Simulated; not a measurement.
**Run report: Ga2O3, geometry relaxation (part 1 of 3)**

The run: geometry relaxation of Ga2O3 (P1, 40 atoms in the cell). Method and program: DFT PBE, scalar-relativistic, plane waves, PAW, no spin polarisation.

The structure derives from a Materials Project entry. It belongs to a series of runs on one base structure; here: the perfect supercell shaken and relaxed.

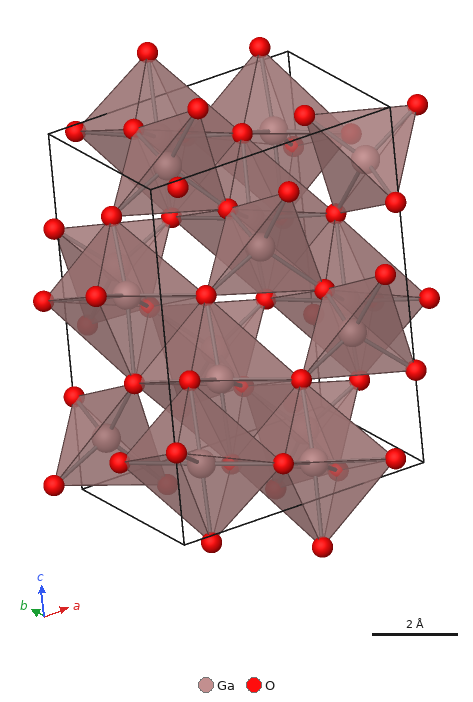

Figure 1. The structure as given in the input (polyhedral view of the cell of the calculation, seen slightly off an axis; polyhedra are completed across the faces of the cell).

### Input
```yaml
crystal:
  lattice:
    - [-4.8290928131, -1.5416333309, -5.7151521872]
    - [-6.2270641294, 4.6248999927, -0.0062291728]
    - [1.3979713164, 6.1665333236, -5.7089230144]
  atoms:
    - { symbol: Ga, position: [0.6568086577, 0.6762204063, 0.6598533115] }
    - { symbol: Ga, position: [0.9110718541, 0.4179842018, 0.408049697] }
    - { symbol: Ga, position: [0.1635130013, 0.1615121161, 0.1651133141] }
    - { symbol: Ga, position: [0.407783531, 0.911300492, 0.9082149564] }
    - { symbol: Ga, position: [0.590992333, 0.0884827783, 0.0808735123] }
    - { symbol: Ga, position: [0.8494851681, 0.8398713795, 0.836193486] }
    - { symbol: Ga, position: [0.0909058613, 0.5802870412, 0.59029808] }
    - { symbol: Ga, position: [0.3392527041, 0.3361708909, 0.3348669559] }
    - { symbol: Ga, position: [0.4747576059, 0.7019124212, 0.3294435576] }
    - { symbol: Ga, position: [0.7117407687, 0.4624648486, 0.0860861852] }
    - { symbol: Ga, position: [0.9641768816, 0.2139838747, 0.8269911916] }
    - { symbol: Ga, position: [0.2100785429, 0.9660222442, 0.5825345187] }
    - { symbol: Ga, position: [0.7803386207, 0.0498111388, 0.4089161267] }
    - { symbol: Ga, position: [0.0331164342, 0.785384693, 0.1696569616] }
    - { symbol: Ga, position: [0.2910252841, 0.5449559612, 0.9141521263] }
    - { symbol: Ga, position: [0.5335824676, 0.2814209772, 0.6705480868] }
    - { symbol: O, position: [0.49720101, 0.4896123167, 0.7533567489] }
    - { symbol: O, position: [0.7571953805, 0.2349674516, 0.5057842022] }
    - { symbol: O, position: [0.000657366, 0.9926526317, 0.2604322445] }
    - { symbol: O, position: [0.2480553979, 0.7476299353, -0.0050470984] }
    - { symbol: O, position: [0.7529381215, 0.2609292047, 0.9930311083] }
    - { symbol: O, position: [0.9906740475, 0.0114801269, 0.7323733755] }
    - { symbol: O, position: [0.2453611502, 0.7520515027, 0.4942149421] }
    - { symbol: O, position: [0.497512799, 0.5022671146, 0.2517938573] }
    - { symbol: O, position: [0.4080719282, 0.9400819734, 0.1435396793] }
    - { symbol: O, position: [0.6646227554, 0.6979365891, 0.8937926234] }
    - { symbol: O, position: [0.9108993439, 0.4390070371, 0.6514932943] }
    - { symbol: O, position: [0.1576433761, 0.1857196069, 0.3961835359] }
    - { symbol: O, position: [0.8415980172, 0.808034628, 0.5960178202] }
    - { symbol: O, position: [0.0815135735, 0.5636571453, 0.3467984955] }
    - { symbol: O, position: [0.3457944088, 0.3146574311, 0.0984321144] }
    - { symbol: O, position: [0.582041671, 0.0612893753, 0.8492967856] }
    - { symbol: O, position: [0.0687491794, 0.6042346913, 0.8138369235] }
    - { symbol: O, position: [0.3204441352, 0.3510150424, 0.5723464309] }
    - { symbol: O, position: [0.5761138185, 0.1019067638, 0.3153112969] }
    - { symbol: O, position: [0.8263849189, 0.8441683443, 0.0751699709] }
    - { symbol: O, position: [0.1700260264, 0.1498521132, 0.943815698] }
    - { symbol: O, position: [0.4262541482, 0.8997723243, 0.681303855] }
    - { symbol: O, position: [0.6797078145, 0.6502375997, 0.432345373] }
    - { symbol: O, position: [0.9290044193, 0.4022261005, 0.1848682248] }
basis:
  ecutwfc: 420
  xc_grid: 2
kpoints:
  mp_grid: { grid: [2, 2, 2], shift: [0.5, 0.5, 0.5] }
hamiltonian:
  xc: pbe
scf:
  occupations: { method: gaussian, width: 0.02 }
output:
  forces: true
  stress: false
  eigenvalues: true
relax:
  adjacent_minimum: "off"
  f_tol: 0.03
  max_steps: 25
```

Run on 8 threads of Arm Neoverse V1, 24 GiB of memory available, shared host.

Launch command:
```bash
dft run input.yaml --threads 8 --pin off --max-ram 16384MiB --backend cpu --events-out ev --progress --plain --runs-dir out
```

### What the program printed
```
Engine: dft, aarch64-unknown-linux-gnu
Pseudopotentials: kind: paw
Pseudopotential: Ga, paw, valence charge 13, recommended cutoff 420 eV (normal), Ga.paw
Pseudopotential: O, paw, valence charge 6, recommended cutoff 420 eV (normal), O.paw
Functional definition: PBE
  parameter kappa = 0.804
  parameter beta = 0.06672455060314922
  exchange = pbe_x(kappa = kappa, mu = beta*pi^2/3)
  correlation = pbe_c(beta = beta)
Crystal: 40 atoms, lattice volume = 438.546 Å³
Basis set: ecut = 420 eV, 8573 PW (Γ), exchange–correlation on 108×108×120 points (8 copies of the dense FFT grid, shifted against one another)
Bands: 216, of which v1, the nominal top of the filled ones, is band 176 counted from 1 (175 counted from 0)
Symmetry: 1 space group operations
Space group: P1 (ITA 1), of the structure as read, at distance tolerance 7.6e-5 Å
k-points: 4 of 8 (time reversal used)
Non-local potential: Ga, projectors of the file, l = 0: 2, l = 1: 2, l = 2: 3, l = 3: 1
Non-local potential: O, projectors of the file, l = 0: 2, l = 1: 2, l = 2: 1
PAW form: soft (Blöchl's): semilocal exchange-correlation on the pseudo side does not see the compensation charge
PAW one-centre angular grid: Ga, 590 points (default); XC on 64 Gauss nodes
PAW one-centre angular grid: O, 110 points (default); XC on 64 Gauss nodes
Initial density: superposition of atomic densities (neutral atoms: chi_scale 0, normalization atom), corrected by the library's trained network
Initial wavefunctions: pseudopotential atomic-orbital guess
Functional: x = pbe(κ = 0.804, μ = 0.2195149727645171), c = pbe(β = 0.06672455060314922)
SCF iter   1: F=—  HF=-74158.994182 eV  |F-HF|=—  |Δ(HF+E_count)|=         —  Δρ=1.26e-3  dr2=3.61e-3  ethr=1.77e-3  ⟨swp⟩=6.0  Hψ=3196  notcnv=0  defer=1
preconditioner: auto → Resta (q_TF=auto, 2.630 Å⁻¹)  ε∞=4.7  [insulator: Δε(μ)=2.634 eV  Ē_g=17.377 eV  σ=0.020 eV  W_gap=1.00  n_scr=130 (ndim 8)  ℏωp=33.3 eV  f_vac=0.022  D(μ)=0.00/eV (n_scr^D=0)  ε∞_Penn≈4.7]
SCF iter   2: F=—  HF=-74158.999135 eV  |F-HF|=—  |Δ(HF+E_count)|=   4.95e-3  Δρ=6.68e-4  dr2=9.01e-4  ethr=1.02e-6  ⟨swp⟩=2.0  Hψ=1703  notcnv=0  defer=112
SCF iter   3: F=—  HF=-74159.000745 eV  |F-HF|=—  |Δ(HF+E_count)|=   1.61e-3  Δρ=2.85e-4  dr2=3.13e-4  ethr=2.56e-7  ⟨swp⟩=2.0  Hψ=1376  notcnv=0  defer=112
iter 4 did not close the SCF: its close was put off for the readings that it lacked (scf_convergence_deferred on its scf_iter line)
SCF iter   4: F=-74159.000847 eV  HF=-74159.000838 eV  |F-HF|=8.88e-6  |Δ(HF+E_count)|=   9.32e-5  Δρ=6.57e-5  dr2=2.07e-5  ethr=8.90e-8  ⟨swp⟩=2.0  Hψ=1348  notcnv=0  defer=112
iter 5 did not close the SCF: its close was put off for the readings that it lacked (scf_convergence_deferred on its scf_iter line)
SCF iter   5: F=-74159.000850 eV  HF=-74159.000851 eV  |F-HF|=9.11e-7  |Δ(HF+E_count)|=   1.25e-5  Δρ=3.16e-5  dr2=4.31e-6  ethr=5.89e-9  ⟨swp⟩=2.0  Hψ=1387  notcnv=0  defer=112
SCF iter   6: F=-74159.000851 eV  HF=-74159.000852 eV  |F-HF|=8.09e-7  |Δ(HF+E_count)|=   1.05e-6  Δρ=1.95e-5  dr2=1.38e-6  ethr=1.23e-9  ⟨swp⟩=8.0  Hψ=3728  notcnv=0
SCF 1 converged in 6 iterations: F = -74159.000851 eV  dr2 = 1.38e-6
  greatest PAW one-centre occupation: 0.998 electrons in one spin orbital (limit 2), on the Ga atom at site 3 (counted from 0), in its partial waves of l = 2
relax step   1: F+E_penalty+E_count = -74159.00085089 eV  Δ(F+E_penalty+E_count) = +0.000e0 eV  max|allowed force component| = 2.358e0 eV/Å  Δτ_max = 0.0000 Å  (6 SCF iters, dr2 threshold 2.25e-5 eV, accepted)
Initial density: handed on by an earlier stage of this run
Initial wavefunctions: those handed on with the density
iter 1 solved again at ethr=5.69e-5 eV; its pass at ethr=3.10e-3 eV (dr2=2.00e-1 eV) is discarded
SCF iter   1: F=—  HF=-74160.061655 eV  |F-HF|=—  |Δ(HF+E_count)|=         —  Δρ=1.22e-2  dr2=2.01e-1  ethr=5.69e-5  ⟨swp⟩=1.8  Hψ=2397  notcnv=0  defer=136
preconditioner: auto → Resta (q_TF=auto, 2.630 Å⁻¹)  ε∞=4.6  [insulator: Δε(μ)=2.870 eV  Ē_g=17.430 eV  σ=0.020 eV  W_gap=1.00  n_scr=130 (ndim 8)  ℏωp=33.3 eV  f_vac=0.020  D(μ)=0.00/eV (n_scr^D=0)  ε∞_Penn≈4.6]
SCF iter   2: F=—  HF=-74160.019048 eV  |F-HF|=—  |Δ(HF+E_count)|=   4.26e-2  Δρ=6.06e-3  dr2=5.16e-2  ethr=5.69e-5  ⟨swp⟩=3.2  Hψ=1361  notcnv=0  defer=136
SCF iter   3: F=—  HF=-74160.013875 eV  |F-HF|=—  |Δ(HF+E_count)|=   5.17e-3  Δρ=1.40e-3  dr2=7.45e-3  ethr=1.46e-5  ⟨swp⟩=2.0  Hψ=1360  notcnv=0  defer=136
SCF iter   4: F=—  HF=-74160.012785 eV  |F-HF|=—  |Δ(HF+E_count)|=   1.09e-3  Δρ=4.06e-4  dr2=1.02e-3  ethr=2.12e-6  ⟨swp⟩=2.0  Hψ=1466  notcnv=0  defer=136
SCF iter   5: F=—  HF=-74160.012754 eV  |F-HF|=—  |Δ(HF+E_count)|=   3.14e-5  Δρ=1.74e-4  dr2=1.28e-4  ethr=2.91e-7  ⟨swp⟩=2.0  Hψ=1016  notcnv=0  defer=136
SCF iter   6: F=-74160.012724 eV  HF=-74160.012731 eV  |F-HF|=7.37e-6  |Δ(HF+E_count)|=   2.29e-5  Δρ=6.71e-5  dr2=2.00e-5  ethr=2.84e-8  ⟨swp⟩=9.5  Hψ=4082  notcnv=0
SCF 2 converged in 6 iterations: F = -74160.012724 eV  dr2 = 2.00e-5
  greatest PAW one-centre occupation: 0.998 electrons in one spin orbital (limit 2), on the Ga atom at site 6 (counted from 0), in its partial waves of l = 2
relax step   2: F+E_penalty+E_count = -74160.01272366 eV  Δ(F+E_penalty+E_count) = -1.012e0 eV  max|allowed force component| = 1.051e0 eV/Å  Δτ_max = 0.0901 Å  (6 SCF iters, dr2 threshold 1.00e-4 eV, accepted)
SCF iter   1: F=—  HF=-74160.656213 eV  |F-HF|=—  |Δ(HF+E_count)|=         —  Δρ=1.80e-2  dr2=5.28e-1  ethr=5.78e-4  ⟨swp⟩=4.0  Hψ=2033  notcnv=0  defer=135
preconditioner: auto → Resta (q_TF=auto, 2.630 Å⁻¹)  ε∞=4.6  [insulator: Δε(μ)=2.959 eV  Ē_g=17.445 eV  σ=0.020 eV  W_gap=1.00  n_scr=130 (ndim 8)  ℏωp=33.3 eV  f_vac=0.020  D(μ)=0.00/eV (n_scr^D=0)  ε∞_Penn≈4.6]
SCF iter   2: F=—  HF=-74160.502481 eV  |F-HF|=—  |Δ(HF+E_count)|=   1.54e-1  Δρ=8.45e-3  dr2=1.14e-1  ethr=1.50e-4  ⟨swp⟩=2.5  Hψ=1403  notcnv=0  defer=135
SCF iter   3: F=—  HF=-74160.486058 eV  |F-HF|=—  |Δ(HF+E_count)|=   1.64e-2  Δρ=1.24e-3  dr2=5.55e-3  ethr=3.24e-5  ⟨swp⟩=3.0  Hψ=1366  notcnv=0  defer=135
SCF iter   4: F=—  HF=-74160.487434 eV  |F-HF|=—  |Δ(HF+E_count)|=   1.38e-3  Δρ=5.44e-4  dr2=1.20e-3  ethr=1.58e-6  ⟨swp⟩=2.0  Hψ=1458  notcnv=0  defer=135
SCF iter   5: F=—  HF=-74160.487705 eV  |F-HF|=—  |Δ(HF+E_count)|=   2.71e-4  Δρ=2.46e-4  dr2=2.44e-4  ethr=3.41e-7  ⟨swp⟩=2.0  Hψ=1017  notcnv=0  defer=135
SCF iter   6: F=-74160.487742 eV  HF=-74160.487762 eV  |F-HF|=2.02e-5  |Δ(HF+E_count)|=   5.69e-5  Δρ=9.26e-5  dr2=4.02e-5  ethr=1.96e-8  ⟨swp⟩=8.8  Hψ=4406  notcnv=0
SCF 3 converged in 6 iterations: F = -74160.487742 eV  dr2 = 4.02e-5
relax step   3: F+E_penalty+E_count = -74160.48774220 eV  Δ(F+E_penalty+E_count) = -4.750e-1 eV  max|allowed force component| = 4.653e-2 eV/Å  Δτ_max = 0.0965 Å  (6 SCF iters, dr2 threshold 6.90e-5 eV, accepted)
iter 1 solved again at ethr=1.14e-8 eV; its pass at ethr=3.10e-3 eV (dr2=4.02e-5 eV) is discarded
SCF iter   1: F=—  HF=-74160.487758 eV  |F-HF|=—  |Δ(HF+E_count)|=         —  Δρ=9.26e-5  dr2=4.02e-5  ethr=1.14e-8  ⟨swp⟩=1.0  Hψ=2024  notcnv=0
preconditioner: auto → Resta (q_TF=auto, 2.630 Å⁻¹)  ε∞=4.6  [insulator: Δε(μ)=2.962 eV  Ē_g=17.424 eV  σ=0.020 eV  W_gap=1.00  n_scr=130 (ndim 8)  ℏωp=33.3 eV  f_vac=0.020  D(μ)=0.00/eV (n_scr^D=0)  ε∞_Penn≈4.6]
SCF iter   2: F=—  HF=-74160.487760 eV  |F-HF|=—  |Δ(HF+E_count)|=   1.51e-6  Δρ=3.99e-5  dr2=1.11e-5  ethr=1.14e-8  ⟨swp⟩=2.0  Hψ=1333  notcnv=0
SCF iter   3: F=—  HF=-74160.487761 eV  |F-HF|=—  |Δ(HF+E_count)|=   1.29e-6  Δρ=2.51e-5  dr2=4.97e-6  ethr=3.15e-9  ⟨swp⟩=2.0  Hψ=808  notcnv=0
SCF iter   4: F=—  HF=-74160.487762 eV  |F-HF|=—  |Δ(HF+E_count)|=   1.28e-6  Δρ=8.42e-6  dr2=2.57e-7  ethr=1.41e-9  ⟨swp⟩=2.0  Hψ=1433  notcnv=0
SCF iter   5: F=-74160.487762 eV  HF=-74160.487762 eV  |F-HF|=6.16e-9  |Δ(HF+E_count)|=   5.68e-9  Δρ=3.04e-6  dr2=3.62e-8  ethr=2.84e-11  ⟨swp⟩=6.0  Hψ=3051  notcnv=0
SCF 4 converged in 5 iterations: F = -74160.487762 eV  dr2 = 3.62e-8
relax step   4: F+E_penalty+E_count = -74160.48776222 eV  Δ(F+E_penalty+E_count) = -2.001e-5 eV  max|allowed force component| = 4.682e-2 eV/Å  Δτ_max = 0.0000 Å  (5 SCF iters, accepted)
SCF iter   1: F=—  HF=-74160.489674 eV  |F-HF|=—  |Δ(HF+E_count)|=         —  Δρ=1.16e-3  dr2=1.81e-3  ethr=1.14e-5  ⟨swp⟩=2.2  Hψ=1747  notcnv=0  defer=135
preconditioner: auto → Resta (q_TF=auto, 2.630 Å⁻¹)  ε∞=4.6  [insulator: Δε(μ)=2.958 eV  Ē_g=17.423 eV  σ=0.020 eV  W_gap=1.00  n_scr=130 (ndim 8)  ℏωp=33.3 eV  f_vac=0.020  D(μ)=0.00/eV (n_scr^D=0)  ε∞_Penn≈4.6]
SCF iter   2: F=—  HF=-74160.489270 eV  |F-HF|=—  |Δ(HF+E_count)|=   4.04e-4  Δρ=5.65e-4  dr2=4.21e-4  ethr=5.13e-7  ⟨swp⟩=2.0  Hψ=1594  notcnv=0  defer=135
SCF iter   3: F=—  HF=-74160.489231 eV  |F-HF|=—  |Δ(HF+E_count)|=   3.85e-5  Δρ=1.22e-4  dr2=4.88e-5  ethr=1.20e-7  ⟨swp⟩=2.0  Hψ=1333  notcnv=0  defer=135
SCF iter   4: F=—  HF=-74160.489685 eV  |F-HF|=—  |Δ(HF+E_count)|=   4.54e-4  Δρ=3.54e-5  dr2=6.43e-6  ethr=1.39e-8  ⟨swp⟩=2.0  Hψ=1383  notcnv=0  defer=135
SCF iter   5: F=—  HF=-74160.489686 eV  |F-HF|=—  |Δ(HF+E_count)|=   1.20e-6  Δρ=1.87e-5  dr2=1.29e-6  ethr=1.83e-9  ⟨swp⟩=2.0  Hψ=1017  notcnv=0  defer=135
SCF iter   6: F=—  HF=-74160.489686 eV  |F-HF|=—  |Δ(HF+E_count)|=   2.31e-7  Δρ=4.16e-6  dr2=1.15e-7  ethr=3.67e-10  ⟨swp⟩=2.0  Hψ=1423  notcnv=0  defer=135
SCF iter   7: F=-74160.489686 eV  HF=-74160.489686 eV  |F-HF|=1.72e-8  |Δ(HF+E_count)|=   3.82e-8  Δρ=2.71e-6  dr2=3.00e-8  ethr=2.84e-11  ⟨swp⟩=8.5  Hψ=3195  notcnv=0
SCF 5 converged in 7 iterations: F = -74160.489686 eV  dr2 = 3.00e-8
relax step   5: F+E_penalty+E_count = -74160.48968568 eV  Δ(F+E_penalty+E_count) = -1.923e-3 eV  max|allowed force component| = 4.512e-3 eV/Å  Δτ_max = 0.0072 Å  (7 SCF iters, accepted)
```

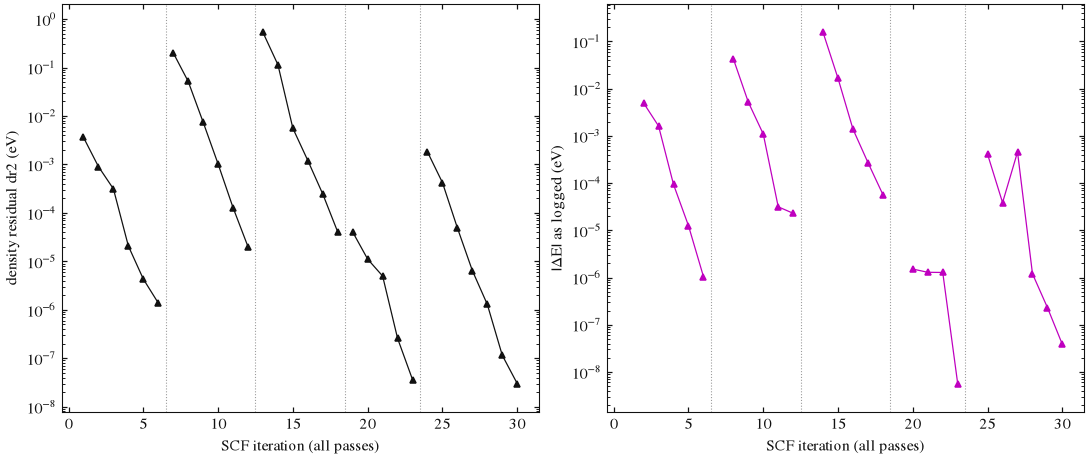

Figure 2. Convergence of the self-consistent field: density residual dr2 and size of the energy change against the SCF iteration. The dotted lines part the SCF passes of the relaxation: geometry steps, rejected trials and re-solves on a re-selected basis. The 5 passes take 5 to 7 iterations each, 30 in all.

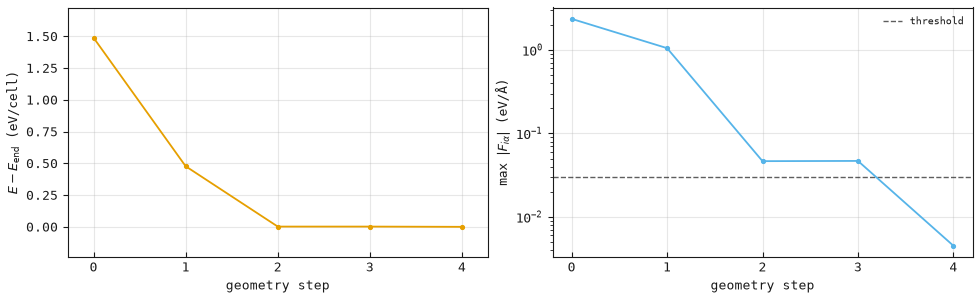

Figure 3. Progress of the relaxation, step by step (the first geometry is step 0 here and step 1 in the log).

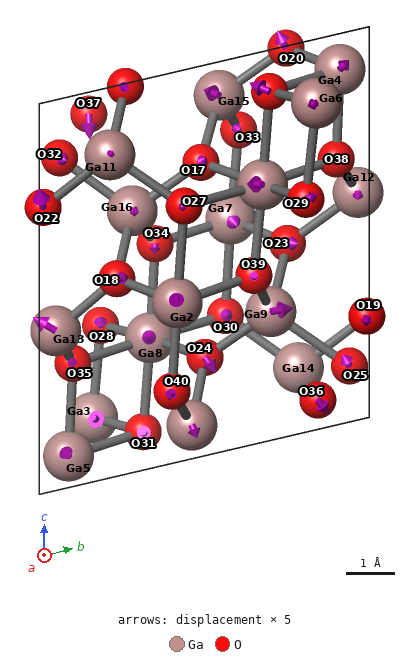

Figure 4. The starting structure with the displacements as pink arrows, magnified 5 times (ball-and-stick view of the cell of the calculation, along the a axis). Over 4 geometry steps the energy falls by 1.489 eV per cell of the calculation. The largest force component goes from 2.4 to 0.0045 eV/Å. The largest moves, 0.12 Å, are those of Ga13 and O22. By element the largest moves are Ga 0.12 Å, O 0.11 Å. The cell stays as it was. Among the contacts that change: Ga13–O29 2.043 → 1.895 Å, Ga10–O26 2.034 → 1.895 Å, Ga9–O25 2.025 → 1.895 Å, Ga1–O17 2.098 → 1.971 Å. Among the angles that change: Ga3–O37–Ga11 129.6° → 122.0°, O25–Ga3–O28 100.0° → 94.0°, O18–Ga13–O35 112.6° → 106.9°. The space group (tolerance 0.01 Å) goes from P1 (No. 1) to C2/m (No. 12). (Atoms are counted from 1 in the order of the input.)

```
SCF converged after 7 iterations
Free energy (F): -74160.489686 eV
Harris-Foulkes:  -74160.489686 eV  (|F-HF|=1.72e-8)
Internal energy: -74160.489686 eV  (E = F + TS)
E sigma→0 (E₀):  -74160.489686 eV
Fermi energy:    8.997360 eV
--- Per-component energies (eV) ---
  E_band       = -585.306057
  E_kinetic    = 6056.711717
  E_local      = -37085.006983  (includes V_loc(G=0)·N_el)
  E_nonlocal   = 8080.707367
  E_hartree    = 16603.229746
  E_xc         = -2842.443131
  E_vxc        = -3150.728304  (∫ρ·V_xc dr)
  E_paw        = -35768.042643  (= ΣΔE_a)
  E_vpaw       = -7693.517445  (= ΣTr[D̂ρ^β])
  E_aug_tail   = 0.057202  (compensation charges beyond the density's cutoff)
  E_ewald      = -29205.702961
  E_smearing   = -0.000000  (= −TS)
  E_closure    = -0.000000  (closes the sum)
  Σ components = -74160.489686   (vs F -74160.489686, Δ=0.00e0)
```

Run time: the PBE relaxation behind this (40 atoms in its input) took 60 s (wall time) on 8 threads of Arm Neoverse V1. The machine was shared with other jobs. The program was a development build.
